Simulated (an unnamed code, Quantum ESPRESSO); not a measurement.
# MgTe (Fm-3m): zone-centre phonons, part 3 of 3

Which modes does MgTe (Fm-3m) have at the zone centre?

Quantum ESPRESSO 7.5; DFT LDA, scalar-relativistic, plane waves, PseudoDojo norm-conserving pseudopotentials.

So far, mean static dielectric constant: step 6 (modes with the sum rule) 22.3; step 7 (ASR crystal) 22.3.

**10. Cross-check with the unnamed code**

The same cell goes through another code at the same cutoff. The files are of one family, but the unnamed code's library holds files of its own making for some heavy elements, so those for Te may differ. Its k mesh is centred on Γ.

This step: DFT LDA, scalar-relativistic, plane waves, norm-conserving pseudopotentials of its library (PseudoDojo's, some remade) (unnamed code).

Contents of input.yaml:

```yaml
crystal:
  lattice:
    - [-2.9242605134, 0.0, 2.9242605134]
    - [0.0, 2.9242605134, 2.9242605134]
    - [-2.9242605134, 2.9242605134, 0.0]
  atoms:
    - { symbol: Mg, position: [0.0, 0.0, 0.0] }
    - { symbol: Te, position: [0.5, 0.5, 0.5] }
kpoints:
  mp_grid: { grid: [12, 12, 12] }
hamiltonian:
  xc: lda
  pseudopotentials: { kind: nc, accuracy: standard }
scf:
  occupations: { method: fixed }
output:
  eigenvalues: true
basis:
  ecutwfc: 1142.878
phonons:
  method: dfpt
  dielectric: true
  rigid_motions: translations
```

Launch:

```sh
$ dft run input.yaml --threads 4 --pin off --max-ram 8192MiB --backend cpu --events-out ev --progress --plain --runs-dir out
```

What it wrote:

```text
Warning: basis.ecutwfc = 1142.878 eV is below the records' recommended 1142.878222 eV, and the density's cutoff is lower with it unless basis.ecutrho_ratio is high enough to keep the records' density cutoff: compare with a run at a higher cutoff
Engine: dft, aarch64-unknown-linux-gnu
Pseudopotentials: kind: nc
Pseudopotential: Mg, nc, valence charge 10, recommended cutoff 1142.878222 eV (normal), Mg.nc.paw (PseudoDojo's, or run here from an input of PseudoDojo's; its table is named by hamiltonian.pseudopotentials.accuracy)
Pseudopotential: Te, nc, valence charge 16, recommended cutoff 1120 eV (normal), Te.nc.paw (PseudoDojo's, or run here from an input of PseudoDojo's; its table is named by hamiltonian.pseudopotentials.accuracy)
Functional definition: SPW92
  exchange = slater_x
  correlation = pw_c
Crystal: 2 atoms, lattice volume = 50.012 Å³
Basis set: ecut = 1142.878 eV, 4381 PW (Γ), exchange–correlation on 96×96×96 points (8 copies of the dense FFT grid, shifted against one another)
Bands: 17, of which v1, the nominal top of the filled ones, is band 13 counted from 1 (12 counted from 0)
Symmetry: 48 space group operations
k-points: 163 of 1728 (irreducible under 8 space group operations, time reversal used)
Non-local potential: Mg, projectors of the file, l = 0: 2, l = 1: 2
Non-local potential: Te, projectors of the file, l = 0: 3, l = 1: 2, l = 2: 2, l = 3: 2
Initial density: superposition of atomic densities (chi_scale 0.1, normalization cell, long waves kept (reshape's long-wave potential 0.00 eV rms))
Initial wavefunctions: pseudopotential atomic-orbital guess
Functional: x = slater, c = lda
SCF iter   1: F=—  HF=-4460.136941 eV  |F-HF|=—  |Δ(HF+E_count)|=         —  Δρ=3.72e-2  dr2=3.33e-1  ethr=3.10e-3  ⟨swp⟩=4.9  Hψ=12331  notcnv=0  defer=289
preconditioner: auto → none  [insulator: Δε(μ)=0.198 eV  Ē_g=9.676 eV  n_scr=14 (ndim 8)  ℏωp=14.9 eV  f_vac=0.000  ε∞_Penn≈3.4]
SCF iter   2: F=—  HF=-4460.011469 eV  |F-HF|=—  |Δ(HF+E_count)|=   1.25e-1  Δρ=1.25e-2  dr2=4.02e-2  ethr=1.28e-3  ⟨swp⟩=3.7  Hψ=6928  notcnv=0  defer=304
SCF iter   3: F=—  HF=-4460.005697 eV  |F-HF|=—  |Δ(HF+E_count)|=   5.77e-3  Δρ=3.26e-3  dr2=1.90e-3  ethr=1.54e-4  ⟨swp⟩=3.0  Hψ=5213  notcnv=0  defer=317
SCF iter   4: F=—  HF=-4460.005749 eV  |F-HF|=—  |Δ(HF+E_count)|=   5.18e-5  Δρ=6.80e-4  dr2=8.01e-5  ethr=7.30e-6  ⟨swp⟩=2.5  Hψ=4066  notcnv=0  defer=317
SCF iter   5: F=—  HF=-4460.005776 eV  |F-HF|=—  |Δ(HF+E_count)|=   2.70e-5  Δρ=3.90e-5  dr2=2.48e-7  ethr=3.08e-7  ⟨swp⟩=2.6  Hψ=4044  notcnv=0  defer=305
SCF iter   6: F=—  HF=-4460.005644 eV  |F-HF|=—  |Δ(HF+E_count)|=   1.32e-4  Δρ=7.19e-6  dr2=4.95e-9  ethr=9.53e-10  ⟨swp⟩=2.5  Hψ=4855  notcnv=0  defer=289
SCF iter   7: F=-4460.005644 eV  HF=-4460.005644 eV  |F-HF|=9.09e-12  |Δ(HF+E_count)|=  6.35e-10  Δρ=4.24e-7  dr2=2.37e-11  ethr=1.00e-12  ⟨swp⟩=9.0  Hψ=19784  notcnv=0
SCF 1 converged in 7 iterations: F = -4460.005644 eV  dr2 = 2.37e-11
NSCF: frozen V_eff on 93 k-points
DFPT response loops at Γ: preconditioner auto → none (the input reference at scf.mixing.eps_inf says where Resta's filter doesn't serve); β = 0.50; Broyden in place of MSR1
── the response to a field inside a basis, on 12×12×12 k-points: an SCF that follows is theirs, and a resumed run solves both again ──
Bands: 14, of which v1, the nominal top of the filled ones, is band 13 counted from 1 (12 counted from 0)
k-points: 182 of 1728 (irreducible under 12 space group operations)
Initial density: handed on by an earlier stage of this run
Initial wavefunctions: pseudopotential atomic-orbital guess (no wavefunctions were taken with the density)
Eigensolver: Dense (182 Hₖ)
SCF iter   1: F=—  HF=-4460.000304 eV  |F-HF|=—  |Δ(HF+E_count)|=         —  Δρ=7.53e-5  dr2=3.23e-7  ethr=1.00e-1
preconditioner: auto → none  [insulator: Δε(μ)=0.500 eV  Ē_g=7.320 eV  n_scr=14 (ndim 8)  ℏωp=14.9 eV  f_vac=0.000  ε∞_Penn≈5.1]
SCF iter   2: F=-4460.000304 eV  HF=-4460.000304 eV  |F-HF|=9.44e-8  |Δ(HF+E_count)|=   2.56e-7  Δρ=3.75e-5  dr2=7.11e-8  ethr=1.24e-9
SCF 1 converged in 2 iterations: F = -4460.000304 eV  dr2 = 7.11e-8
DFPT response loops at Γ: mixed as the last ones told, above
SCF converged after 7 iterations
Free energy (F): -4460.005644 eV
Harris-Foulkes:  -4460.005644 eV  (|F-HF|=9.09e-12)
Internal energy: -4460.005644 eV  (E = F + TS)
E sigma→0 (E₀):  -4460.005644 eV
Fermi energy:    8.242675 eV
--- Per-component energies (eV) ---
  E_band       = -585.852894
  E_kinetic    = 2463.023373
  E_local      = -3590.495172  (includes V_loc(G=0)·N_el)
  E_nonlocal   = -1277.479529
  E_hartree    = 1252.444249
  E_xc         = -868.880010
  E_vxc        = -685.790237  (∫ρ·V_xc dr)
  E_ewald      = -2438.618555
  E_smearing   = -0.000000  (= −TS)
  E_closure    = 0.000000  (closes the sum)
  Σ components = -4460.005644   (vs F -4460.005644, Δ=0.00e0)
--- Band table (eV; the first three rows and the last of 163) ---
  k-point 0: bands = [... 9 lower, -3.5317, 8.2386, 8.2386, 8.2386, 10.5599, 14.2792, 14.2792, 14.2792]
  k-point 1: bands = [... 9 lower, -3.4694, 7.5579, 8.1923, 8.1923, 11.0918, 14.1275, 14.4046, 14.4046]
  k-point 2: bands = [... 9 lower, -3.2890, 6.3433, 8.0746, 8.0746, 11.6760, 14.2705, 14.2885, 14.2885]
  k-point 162: bands = [... 9 lower, -1.9246, 3.8955, 6.3009, 6.3009, 8.6292, 11.2077, 18.5104, 18.5104]
--- Phonons (Γ-DFPT): 2 representative perturbations + reference, on 163 of 1728 k-points (Σ response iterations 8) ---
  k mesh reduced under 8 symmetry operations, with k and −k counted as one. Each operation leaves every solved perturbation unchanged. A smaller set is not considered because the run solves the response to a homogeneous field
  ASR residual: 8.499e-4 → 0.000e0 eV/Å²; symmetrization residual: 2.487e-5 eV/Å²
  ASR residual per site (eV/Å²): 8.50e-4 2.64e-4
  Γ frequencies (cm⁻¹): 0.00 0.00 0.00 160.70 160.70 160.70
  ε∞ (high-frequency dielectric tensor):
        8.941803     0.000000    -0.000000
        0.000000     8.941803     0.000000
       -0.000000     0.000000     8.941803
  ε⁰ (static dielectric tensor: ions relaxed, cell fixed):
       22.241676     0.000000    -0.000000
        0.000000    22.241676    -0.000000
       -0.000000    -0.000000    22.241676
  ε⁰ − ε∞ (ionic part):
       13.299873     0.000000    -0.000000
        0.000000    13.299873    -0.000000
       -0.000000    -0.000000    13.299873
  softest optical mode at Γ: 160.70 cm⁻¹; the repairs (sum rule, projections) moved no ω² at Γ by more than (3.34 cm⁻¹)²
  Born effective charges Z* (e; rows j = field, columns β = displacement):
    site 0:
         2.66958   -0.00000   -0.00000
         0.00000    2.66958    0.00000
         0.00000   -0.00000    2.66958
    site 1:
        -2.66958    0.00000    0.00000
        -0.00000   -2.66958   -0.00000
        -0.00000    0.00000   -2.66958
  Z* charge neutrality: 1.266e-3 e pre-enforcement
  solved inside a basis spanned on kpoints, on 12×12×12 k-points, its susceptibility summed on 16×16×16: ε∞ is read to err by 2.5e-2, Z* by 1.7e-2 e (field_mesh: kpoints solves on kpoints); Z* is corrected for what the basis lacks
  optical modes at Γ without the LO–TO term, one row a degenerate level:
      ω (cm⁻¹)  modes    IR ((D/Å)²/amu)
        160.70      3            24.1599
  optical modes at Γ + LO–TO along q̂ = [1.0000, 0.0000, 0.0000]:
      ω (cm⁻¹)  modes    IR ((D/Å)²/amu)
        160.70      2            16.1066
        253.44      1             8.0533
  optical modes at Γ + LO–TO along q̂ = [0.0000, 1.0000, 0.0000]:
      ω (cm⁻¹)  modes    IR ((D/Å)²/amu)
        160.70      2            16.1066
        253.44      1             8.0533
  optical modes at Γ + LO–TO along q̂ = [0.0000, 0.0000, 1.0000]:
      ω (cm⁻¹)  modes    IR ((D/Å)²/amu)
        160.70      2            16.1066
        253.44      1             8.0533
```

Run time: 1.7 min. Hardware: 4 threads of Arm Neoverse V2, shared host; peak memory 2.3 GiB.

Read from the output:

- gap on the k-mesh: 0.3865 eV
- sum-rule residual before enforcement: 8.50e-4 eV/Å²
- miss of the charge sum rule: 0.001266 e
- estimated error of the dielectric tensor: 0.02468
- estimated error of the Born charges: 0.01731 e
- mean high-frequency dielectric constant: 8.942
- largest Born charge in size (third of the trace): 2.670 e
- mean static dielectric constant: 22.24
- highest mode moved by the LO-TO term: 253.4 cm⁻¹

Transverse modes. Infrared lines, with heights relative to the strongest:

| position (cm⁻¹) | label | IR intensity ((D/Å)²/amu), degenerate modes summed, relative |
| --- | --- | --- |
| 161 | T1u | 100 |

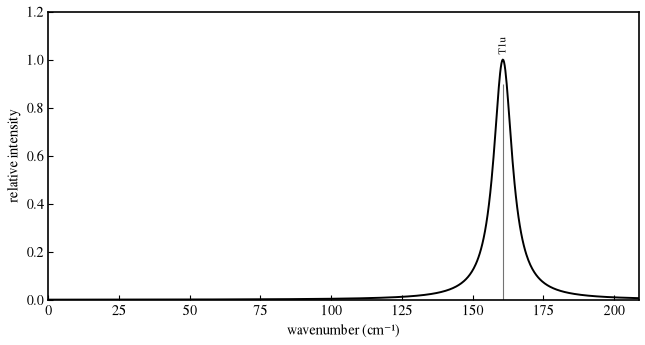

The infrared spectrum, broadened with Lorentzians of width 8 cm⁻¹; bars mark the lines.

**11. The two compared: QE PseudoDojo and the unnamed code, library NC**

Numbers from this step:

```yaml
root_mean_square_difference: 0.09 cm⁻¹
largest_difference: 0.09 cm⁻¹
```

Frequencies side by side, by row:

```
q (reciprocal lattice)  mode  QE PseudoDojo (cm⁻¹)  unnamed, library NC (cm⁻¹)
                 0 0 0     1                     0                          0
                 0 0 0     2                     0                          0
                 0 0 0     3                     0                          0
                 0 0 0     4                 160.6                      160.7
                 0 0 0     5                 160.6                      160.7
                 0 0 0     6                 160.6                      160.7
```

The two runs side by side. Further quantities:

| quantity | QE PseudoDojo | unnamed code, library NC |
| --- | --- | --- |
| mean ε∞ | 8.978 | 8.942 |
| largest Born charge in size (e; the first before, the second after the charge sum rule) | 2.674 | 2.67 |

At the zone centre the largest difference (acoustic modes at Γ apart) is 0.06 % of the highest mode.

**12. What came out**

```json
{
 "space group after relaxation": "Fm-3m",
 "volume per atom": "25.0 Å³",
 "gap on the k-mesh": "0.384 eV",
 "highest optical zone-centre mode (no LO-TO term)": "160.6 cm⁻¹",
 "highest mode moved by the LO-TO term (probably not converged in the k mesh)": "253.2 cm⁻¹",
 "mean high-frequency dielectric constant (probably not converged in the k mesh)": "8.98",
 "largest Born charge in size (third of the trace) (probably not converged in the k mesh)": "2.67 e",
 "mean static dielectric constant (probably not converged in the k mesh)": "22.3",
 "imaginary optical modes at the zone centre (no q mesh in this session)": "none",
 "largest difference from the unnamed code, library NC": "0.09 cm⁻¹"
}
```

**Reading.** At the LDA level the optical modes of MgTe (Fm-3m) at the zone centre (no LO-TO term) lie at 161 cm⁻¹. Along the directions run, the highest mode that the macroscopic field moves lies at 253 cm⁻¹. Lattice motion raises the mean dielectric constant from 8.978 to 22.31. ε∞, the Born charges and what follows from them are probably not converged in the k mesh. The Lyddane-Sachs-Teller relation holds: (ωLO/ωTO)² is 2.48 and ε₀/ε∞ is 2.49. QE PseudoDojo and the unnamed code, library NC agree to 0.09 cm⁻¹ (0.06 % of the highest mode compared) on all solved modes but the acoustic ones at Γ, without the LO-TO term. These are harmonic frequencies at zero temperature: anharmonic shifts and linewidths and thermal expansion are left out. Spin-orbit coupling is left out, which can matter for the heavy elements here. The total energies of the two programs lie far apart, so at least one potential file in the unnamed code's library differs from the published one read by the first program. The structure comes from a database and need not be the phase that is stable at ambient conditions.

[Host names and launcher messages were left out of these logs when they were recorded.]

[Logs are printed without paths, hosts, clocks, repeated set-up lines and the standing remarks that a program may print on its own settings, such as how far it seeks lower states.]

[Hosts, paths, dates, database ids (printed as entryN), source tags and the programs' standing remarks are cut or masked in the printed files.]
